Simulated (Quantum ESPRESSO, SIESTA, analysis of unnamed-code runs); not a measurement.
# V_B in BAs (F-43m): how far do the levels depend on the basis? (SIESTA), part 2 of 3

Question: at which Fermi levels does V_B in BAs (F-43m) change its charge, and how much of the answer depends on the basis? The model is a cell of 54 host atoms with 1 B taken out.

SIESTA 5.4.2; SIESTA numerical-orbital DFT, PBEsol, DZP basis, PseudoDojo 0.4.1 potentials converted to PSML; charged supercells in a uniform background, point-charge correction with alignment at far sites.

So far. Step 2 (Band edges): The gap at this level is 1.38 eV.

## Step 3: Relaxing each charge state

Level of this step: SIESTA numerical-orbital DFT, PBEsol, DZP basis, PseudoDojo 0.4.1 potentials converted to PSML; relaxation of all atoms of a defect supercell at fixed charge in a uniform background (SIESTA).

Each state starts from the atoms near the defect displaced at random, so that no symmetry of the ideal site is imposed. An odd electron count needs spin polarisation, and the total moment is held fixed to keep the state apart from its neighbours in spin. Charge −1 is shown in full.

defect.fdf reads:

```
SystemName                      B26As27
SystemLabel                     defect
NumberOfSpecies                 2
NumberOfAtoms                   53
%block ChemicalSpeciesLabel
  1    5 B
  2   33 As
%endblock ChemicalSpeciesLabel
LatticeConstant                 1.0 Ang
%block LatticeVectors
     0.006642000     7.229880000     7.229880000
     7.229880000     0.006642000     7.229880000
     7.229880000     7.229880000     0.006642000
%endblock LatticeVectors
AtomicCoordinatesFormat         Fractional
%block AtomicCoordinatesAndAtomicSpecies
     0.000017765     0.000017765     0.000017765  1
     0.083319404     0.083319404     0.083319404  2
     0.000017765     0.000017765     0.333351099  1
     0.079267300     0.082977799     0.415562024  2
    -0.002027042    -0.000341574     0.672396213  1
     0.081081540     0.088552571     0.750831626  2
     0.000017765     0.333351099     0.000017765  1
     0.087776205     0.412226589     0.085359000  2
     0.000017765     0.333351099     0.333351099  1
     0.083319404     0.416652738     0.416652738  2
     0.000017765     0.333351099     0.666684432  1
     0.085634355     0.420799470     0.748238918  2
    -0.004300394     0.671753630    -0.001639783  1
     0.082404460     0.744708297     0.086503180  2
     0.000017765     0.666684432     0.333351099  1
     0.087536516     0.750101945     0.417697494  2
     0.002114645     0.666532706     0.670266596  1
     0.085221855     0.747872526     0.745634589  2
     0.333351099     0.000017765     0.000017765  1
     0.416652738     0.083319404     0.083319404  2
     0.337713845    -0.001302247     0.335178098  1
     0.420050024     0.078881055     0.420011696  2
     0.328768176     0.003716765     0.669658487  1
     0.416652738     0.083319404     0.749986071  2
     0.335902361     0.334982862     0.001790481  1
     0.417005485     0.413903381     0.088837685  2
     0.333351099     0.333351099     0.333351099  1
     0.411456371     0.421195976     0.417150907  2
     0.333485391     0.338359590     0.661923537  1
     0.419380380     0.411702287     0.748504449  2
     0.332401167     0.672365344    -0.001024994  1
     0.416652738     0.749986071     0.083319404  2
     0.336748807     0.661586990     0.336314819  1
     0.414451244     0.751648657     0.412445774  2
     0.413086875     0.750943859     0.755217984  2
     0.666684432     0.000017765     0.000017765  1
     0.749986071     0.083319404     0.083319404  2
     0.666684432     0.000017765     0.333351099  1
     0.749986071     0.083319404     0.416652738  2
     0.666684432     0.000017765     0.666684432  1
     0.749986071     0.083319404     0.749986071  2
     0.666684432     0.333351099     0.000017765  1
     0.749986071     0.416652738     0.083319404  2
     0.666684432     0.333351099     0.333351099  1
     0.750786177     0.412951403     0.414278143  2
     0.662212364     0.336222354     0.664456904  1
     0.753102133     0.414412617     0.753593463  2
     0.666684432     0.666684432     0.000017765  1
     0.749986071     0.749986071     0.083319404  2
     0.668434366     0.668190883     0.336032897  1
     0.753834441     0.752668987     0.411875910  2
     0.666129447     0.664196631     0.672493069  1
     0.749986071     0.749986071     0.749986071  2
%endblock AtomicCoordinatesAndAtomicSpecies
%block kgrid.MonkhorstPack
    2   0   0  0.50
    0   2   0  0.50
    0   0   2  0.50
%endblock kgrid.MonkhorstPack
XC.Functional                   GGA
XC.Authors                      PBEsol
PAO.BasisSize                   DZP
PAO.EnergyShift                 0.005 Ry
Mesh.Cutoff                     300 Ry
NetCharge                       -1.0
Spin                            polarized
%block DM.InitSpin
    18   0.400
    30   0.400
    34   0.400
    35   0.400
    46   0.400
%endblock DM.InitSpin
Spin.Fix                        true
Spin.Total                      2.0
OccupationFunction              FD
ElectronicTemperature           0.01 eV
MaxSCFIterations                150
SCF.MustConverge                true
SCF.Mixer.Method                Pulay
SCF.Mixer.Weight                0.1
SCF.Mixer.History               10
SCF.DM.Tolerance                3.0e-4
SCF.H.Tolerance                 3.0e-3 eV
WriteForces                     true
Charge.Mulliken                 end
SaveRho                         true
SaveElectrostaticPotential      true
Charge.Hirshfeld                end
Charge.Voronoi                  end
MD.TypeOfRun                    Broyden
MD.Steps                        90
MD.MaxForceTol                  0.04 eV/Ang
MD.MaxDispl                     0.15 Ang
WriteCoorStep                   true
AtomCoorFormatOut               Fractional
```

On the command line:

```bash
OMP_NUM_THREADS=1 siesta defect.fdf > defect.out
```

What it wrote:

```text
Version         : 5.4.2

                           ***********************
                           *  WELCOME TO SIESTA  *
                           ***********************

[...]
reinit: Reading from file defect.fdf

reinit: -----------------------------------------------------------------------
reinit: System Name: B26As27
reinit: -----------------------------------------------------------------------
reinit: System Label: defect
reinit: -----------------------------------------------------------------------

[...]
initatom: Reading input for the pseudopotentials and atomic orbitals ----------
Species number:   1 Atomic number:    5 Label: B
Species number:   2 Atomic number:   33 Label: As

[... pseudopotential checks and orbital generation ...]

prinput: Basis input

PAO.BasisType split

%block ChemicalSpeciesLabel
    1    5 B                       # Species index, atomic number, species label
    2   33 As                      # Species index, atomic number, species label
%endblock ChemicalSpeciesLabel

%block PAO.Basis                 # Define Basis set
# WARNING: This information might be incomplete!
B                     2                    # Species label, number of l-shells
 n=2   0   2                         # n, l, Nzeta
   5.715      3.824
   1.000      1.000
 n=2   1   2 P   1                   # n, l, Nzeta, Polarization, NzetaPol
   7.067      4.748
   1.000      1.000
As                    4                    # Species label, number of l-shells
 n=4   0   2                         # n, l, Nzeta
   5.233      3.543
   1.000      1.000
 n=4   1   2                         # n, l, Nzeta
   6.885      4.743
   1.000      1.000
 n=3   2   1                         # n, l, Nzeta
   2.743
   1.000
 n=4   2   1                         # n, l, Nzeta
   6.885
   1.000
%endblock PAO.Basis

prinput: ----------------------------------------------------------------------

coor:   Atomic-coordinates input format  =     Fractional

[...]
siesta: System type = bulk

initatomlists: Number of atoms, orbitals, and projectors:     53   824   694

[... echo of the settings ...]

siesta: k-grid: Number of k-points = 4
siesta: k-points from Monkhorst-Pack grid
siesta: k-cutoff (effective) =    10.215 Ang
siesta: k-point supercell and displacements
siesta: k-grid:     2     0     0      0.500
siesta: k-grid:     0     2     0      0.500
siesta: k-grid:     0     0     2      0.500

diag: Algorithm                                     = D&C
diag: Absolute tolerance                            =  0.100E-15
diag: Orthogonalization factor                      =  0.100E-05

superc: Internal auxiliary supercell:     3 x     3 x     3  =      27
superc: Number of atoms, orbitals, and projectors:   1431  22248  18738

                     ====================================
                        Begin Broyden opt. move =      0
                     ====================================

[...]
superc: Internal auxiliary supercell:     3 x     3 x     3  =      27
superc: Number of atoms, orbitals, and projectors:   1431  22248  18738

outcell: Unit cell vectors (Ang):
        0.006642    7.229880    7.229880
        7.229880    0.006642    7.229880
        7.229880    7.229880    0.006642

outcell: Cell vector modules (Ang)   :   10.224597   10.224597   10.224597
outcell: Cell angles (23,13,12) (deg):     59.9392     59.9392     59.9392
outcell: Cell volume (Ang**3)        :    754.7869
[...]
Initializing Density Matrix...

[...]
DM filled with atomic data (user-defined):
Note: For starting DM, Qtot, Tr[D*S] =        484.00000000        483.00000000

InitMesh: MESH = 90 x 90 x 90 = 729000
InitMesh: Mesh cutoff (required, used) =   300.000   320.913 Ry

[...]
iscf     Eharris(eV)        E_KS(eV)     FreeEng(eV)     dDmax     Ef_up Ef_dn(eV) dHmax(eV)
   scf:    1   -79705.618693   -79868.254493   -79868.254493  0.883125 -4.138766 -4.870801  4.206734
[...]
scf:    2   -79776.994263   -79852.793502   -79852.793503  0.247241 -3.512363 -4.041545  6.604719
[...]
scf:    3   -79900.486271   -79887.308918   -79887.308918  0.155982 -3.850330 -4.519002  0.705800
[...]
scf:    4   -79887.504532   -79887.435460   -79887.435460  0.010102 -3.835984 -4.511578  0.320657
[...]
scf:    5   -79887.437930   -79887.451236   -79887.451237  0.004795 -3.812996 -4.476356  0.159888
[...]
scf:    6   -79887.483052   -79887.472049   -79887.472049  0.005886 -3.787970 -4.423818  0.103228
[...]
scf:    7   -79887.476077   -79887.474572   -79887.474573  0.004003 -3.777193 -4.398872  0.039663
[...]
scf:    8   -79887.475275   -79887.475096   -79887.475096  0.000876 -3.777342 -4.396706  0.029419
[...]
scf:    9   -79887.475366   -79887.475281   -79887.475281  0.000822 -3.778974 -4.395080  0.020039
[...]
scf:   10   -79887.475485   -79887.475392   -79887.475392  0.000450 -3.781140 -4.394735  0.011118
[...]
spin moment: {S} , |S| = {        0.0        0.0    2.00000 }     2.00000

SCF Convergence by DM+H criterion
max |DM_out - DM_in|         :     0.0000751171
max |H_out - H_in|      (eV) :     0.0019444471
SCF cycle converged after 13 iterations

Using DM_out to compute the final energy and forces

siesta: E_KS(eV) =           -79887.4754

[...]
====================================

[...]
Re-using DM from previous geometries...
Number of DMs in history: 1
 DM extrapolation coefficients:
1   1.00000
New DM after history re-use:

[...]
iscf     Eharris(eV)        E_KS(eV)     FreeEng(eV)     dDmax     Ef_up Ef_dn(eV) dHmax(eV)
   scf:    1   -79888.174984   -79888.252594   -79888.252594  0.046256 -3.983103 -4.538350  0.098906
[...]
scf:    2   -79888.217226   -79888.242308   -79888.242308  0.002903 -4.011963 -4.550229  0.319753
[...]
scf:    3   -79888.256060   -79888.253675   -79888.253675  0.002257 -3.990469 -4.540944  0.008678
[...]
scf:    4   -79888.253751   -79888.253723   -79888.253723  0.000189 -3.990118 -4.540981  0.002333
     spin moment: {S} , |S| = {        0.0        0.0    2.00000 }     2.00000

SCF Convergence by DM+H criterion
[...]
SCF cycle converged after 4 iterations

[...]
siesta: E_KS(eV) =           -79888.2537

siesta: Atomic forces (eV/Ang):
     1    0.002348    0.005476    0.011577
     2    0.003912   -0.002521    0.003381
     3    0.006414   -0.015086   -0.004819
     4   -0.009089   -0.000684    0.000507
     5   -0.006543    0.007246    0.003947
     6   -0.013586    0.007718   -0.005210
     7    0.011683   -0.017454   -0.014258
     8    0.012091   -0.009974   -0.000612
     9    0.016399    0.011264    0.012918
    10    0.002436    0.003100    0.020791
[...]
49    0.005189    0.009831   -0.003947
    50    0.002960   -0.014385   -0.031899
    51    0.002508   -0.021805   -0.001726
    52   -0.027006   -0.008915    0.012421
    53   -0.009560   -0.003420    0.001118
   Tot   -0.019012   -0.019064   -0.015510
   Max    0.037279
   Res    0.012293    sqrt( Sum f_i^2 / 3N )
   Max    0.037279    constrained

Stress tensor Voigt[x,y,z,yz,xz,xy] (kbar):        2.91        3.05        3.19        0.48        0.40        0.38
[...]
outcoor: Relaxed atomic coordinates (fractional):
   -0.00003491   -0.00031913    0.00042810   1       1  B
    0.08349240    0.08332698    0.08365974   2       2  As
    0.00064937   -0.00036809    0.33397034   1       3  B
    0.08400865    0.08251974    0.41779047   2       4  As
    0.00059056   -0.00235885    0.66815884   1       5  B
    0.08331817    0.08324230    0.75028945   2       6  As
    0.00094564    0.33363322   -0.00019194   1       7  B
    0.08452348    0.41710019    0.08275981   2       8  As
    0.00001006    0.33296990    0.33329620   1       9  B
    0.08323055    0.41638399    0.41729218   2      10  As
   -0.00065971    0.33387385    0.66792692   1      11  B
    0.08406222    0.41796325    0.74975244   2      12  As
    0.00100771    0.66750444   -0.00252731   1      13  B
    0.08359758    0.74947257    0.08328563   2      14  As
    0.00004743    0.66699220    0.33386847   1      15  B
    0.08447926    0.74962306    0.41743607   2      16  As
    0.00094357    0.66854161    0.66796894   1      17  B
    0.09114489    0.74796675    0.74773923   2      18  As
    0.33382334    0.00045403    0.00024549   1      19  B
    0.41653941    0.08367460    0.08417365   2      20  As
[...]
0.66659515    0.33361604    0.33343582   1      44  B
    0.74951098    0.41724755    0.41706019   2      45  As
    0.66441820    0.33401577    0.66748644   1      46  B
    0.74886297    0.41765684    0.74993449   2      47  As
    0.66652895    0.66720925    0.00020748   1      48  B
    0.75037457    0.74997330    0.08348657   2      49  As
    0.66480531    0.66766358    0.33410628   1      50  B
    0.74954615    0.74916454    0.41820489   2      51  As
    0.66357557    0.66799332    0.66878073   1      52  B
    0.75036269    0.75008204    0.75022191   2      53  As

[...]
siesta: Final energy (eV):
siesta:  Band Struct. =  -13399.629418
siesta:       Kinetic =   57315.972037
siesta:       Hartree =   22596.752456
[...]
siesta:         Exch. =  -17067.657027
siesta:         Corr. =   -1075.220413
[...]
siesta:   Exch.-corr. =  -18142.877440
siesta:  Ion-electron = -103142.055540
siesta:       Ion-ion =  -38516.045236
[...]
siesta:         Total =  -79888.253723
siesta:      Fermi_up =      -3.990118
siesta:      Fermi_dn =      -4.540981

siesta: Stress tensor (static) (eV/Ang**3):
siesta:     0.001814    0.000240    0.000247
siesta:     0.000240    0.001905    0.000302
siesta:     0.000248    0.000302    0.001993

siesta: Cell volume =        754.786943 Ang**3

siesta: Pressure (static):
siesta:                Solid            Molecule  Units
siesta:          -0.00002074         -0.00001648  Ry/Bohr**3
siesta:          -0.00190393         -0.00151335  eV/Ang**3
siesta:          -3.05042603         -2.42464851  kBar

[...]
mulliken: Qtot =      243.000

[...]
mulliken: Qtot =      241.000

Mulliken Atomic Populations:
Atom #   charge [q] valence [e]      Sz [e]  Species
     1    -0.243834    3.243834    0.000986  B
     2     0.210491   14.789509    0.004737  As
     3    -0.243906    3.243906    0.000946  B
     4     0.223898   14.776102   -0.000028  As
     5    -0.246537    3.246537    0.044411  B
     6     0.222517   14.777483    0.000037  As
     7    -0.243763    3.243763    0.000951  B
     8     0.223922   14.776078   -0.000056  As
     9    -0.255852    3.255852    0.006455  B
    10     0.223777   14.776223   -0.000221  As
    11    -0.255993    3.255993    0.006337  B
    12     0.222852   14.777148    0.000346  As
    13    -0.246576    3.246576    0.044256  B
    14     0.223119   14.776881    0.000079  As
    15    -0.255867    3.255867    0.006334  B
    16     0.222930   14.777070    0.000349  As
    17    -0.248745    3.248745    0.040211  B
    18     0.063598   14.936402    0.288445  As
    19    -0.233568    3.233568   -0.001029  B
    20     0.228651   14.771349    0.044229  As
[...]
44    -0.243775    3.243775    0.000943  B
    45     0.223411   14.776589   -0.000051  As
    46    -0.246343    3.246343    0.043854  B
    47     0.223536   14.776464    0.000065  As
    48    -0.233393    3.233393   -0.000993  B
    49     0.228654   14.771346    0.044153  As
    50    -0.246317    3.246317    0.044140  B
    51     0.223469   14.776531    0.000060  As
    52    -0.247976    3.247976    0.041159  B
    53     0.228322   14.771678    0.047411  As
 Total    -1.000000                2.000000

[...]
Job completed
```

The steps and moves of this run count from the displaced start.

Step by step:

```csv
step,energy less that of the first step (eV),largest force (eV/Å)
0,0.0000,1.5455
1,-0.5154,0.8290
2,-0.7061,0.4691
3,-0.7499,0.2953
4,-0.7731,0.1182
5,-0.7783,0.0442
```

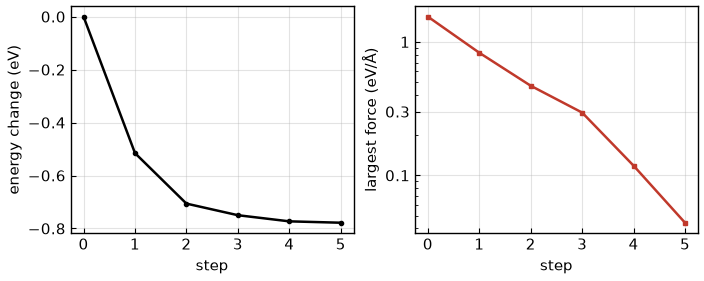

Energy and largest force along the relaxation.

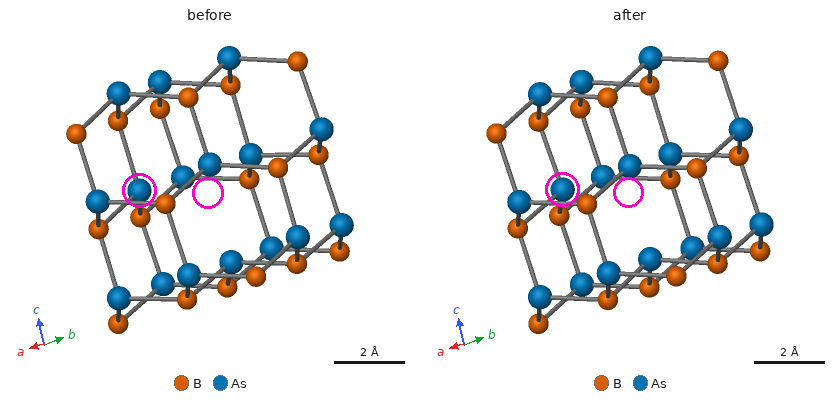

Before and after: the atoms that start within 5 Å of the centre. As30, which moves most, is ringed if it is among them. A ring with no atom in it marks the empty centre.

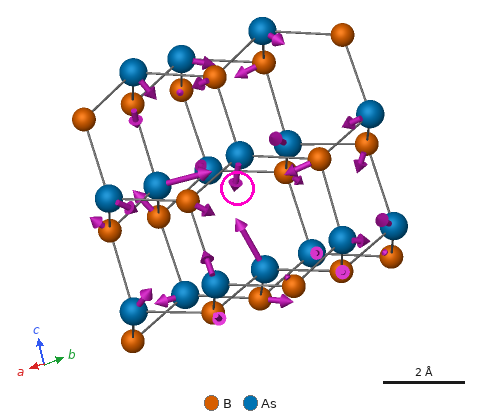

Displacements in the relaxation near the centre, exaggerated; the longest in the cell stands for 0.10 Å. A ring marks the centre wherever it is empty.

The atoms that moved most (Å):

```
atom      dx      dy      dz  length
As30   0.081  -0.038   0.054   0.105
As34   0.052   0.086  -0.026   0.104
As18   0.016   0.058   0.044   0.074
As35  -0.061  -0.035  -0.011   0.071
As51   0.020   0.015  -0.056   0.062
 As4   0.013   0.050   0.031   0.061
 B23  -0.049   0.031  -0.007   0.058
As47  -0.003  -0.057  -0.007   0.058
```

The atoms nearest to the centre after the run:

```
atom  distance (Å)
As18         2.020
As34         2.027
As30         2.027
As35         2.047
 B21         3.382
 B17         3.383
 B29         3.385
 B13         3.387
 B33         3.388
 B25         3.388
  B5         3.390
 B46         3.390
 B50         3.392
 B52         3.394
 B23         3.398
 B31         3.401
```

Energies on the run's own zero. States near gap, by row:

```
spin  k  band  energy (eV)  filled by count
  up  0   239       -5.364                1
  up  0   240       -5.362                1
  up  0   241       -4.942                1
  up  0   242       -4.279                1
  up  0   243       -4.273                1
  up  0   244       -2.986                0
  up  0   245       -2.985                0
  up  0   246       -2.957                0
  up  0   247       -2.778                0
  up  1   239       -5.975                1
  up  1   240       -5.575                1
  up  1   241       -5.492                1
  up  1   242       -4.687                1
  up  1   243       -4.495                1
  up  1   244       -2.981                0
  up  1   245       -2.324                0
  up  1   246       -2.263                0
  up  1   247       -2.165                0
down  0   237       -5.978                1
down  0   238       -5.976                1
down  0   239       -5.295                1
down  0   240       -5.293                1
down  0   241       -4.663                1
down  0   242       -4.019                0
down  0   243       -4.011                0
down  0   244       -2.959                0
down  0   245       -2.957                0
down  1   237       -6.138                1
down  1   238       -6.002                1
down  1   239       -5.865                1
down  1   240       -5.526                1
down  1   241       -5.269                1
down  1   242       -4.408                0
down  1   243       -4.218                0
down  1   244       -2.958                0
down  1   245       -2.301                0
```

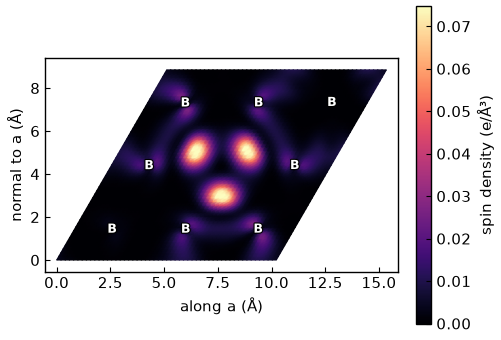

Spin density in the ac plane at fractional y = 0.667, through the centre, with atoms of B within 0.45 Å of it.

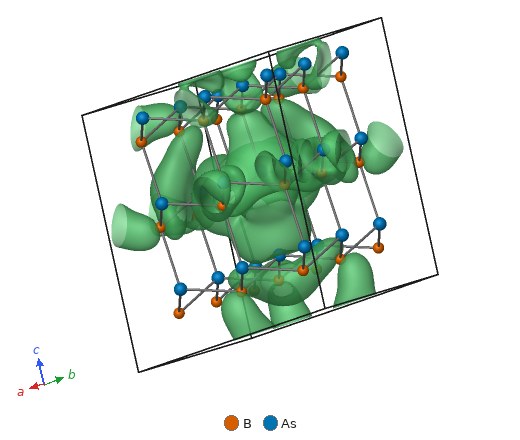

Surface of spin density = 0.0066 e/Å³, which holds about 70 % of the integral of its size.

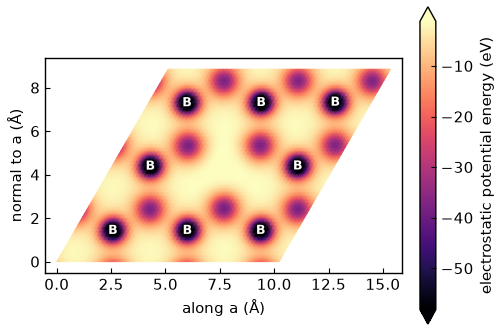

Electrostatic potential energy in the ac plane at fractional y = 0.667, through the centre, with atoms of B within 0.45 Å of it. With pseudopotentials it is smooth inside the atoms' cores, unlike the true potential.

(Part 2 of 3 ends here.)

[Logs are printed without paths, hosts, clocks, repeated set-up lines and the standing remarks that a program may print on its own settings, such as how far it seeks lower states.]

[Hosts, paths, dates, database ids (printed as entryN), source tags and the programs' standing remarks are cut or masked in the printed files.]

[For some hosts the program warned that the k-mesh of the response run may be too coarse for force constants and the static dielectric constant; such warnings are not shown here.]

[Charge tables in the logs are Mulliken or Hirshfeld populations, whose sizes and signs can differ; where basis functions stand at a vacancy, SIESTA counts their charge against the missing atom's valence.]

[In relaxation paths of CP2K, step 0 can be the structure after the first move, since the trajectory file begins there, and the last row can be the final structure solved once more.]

[This study's Quantum ESPRESSO runs used version 7.5.]
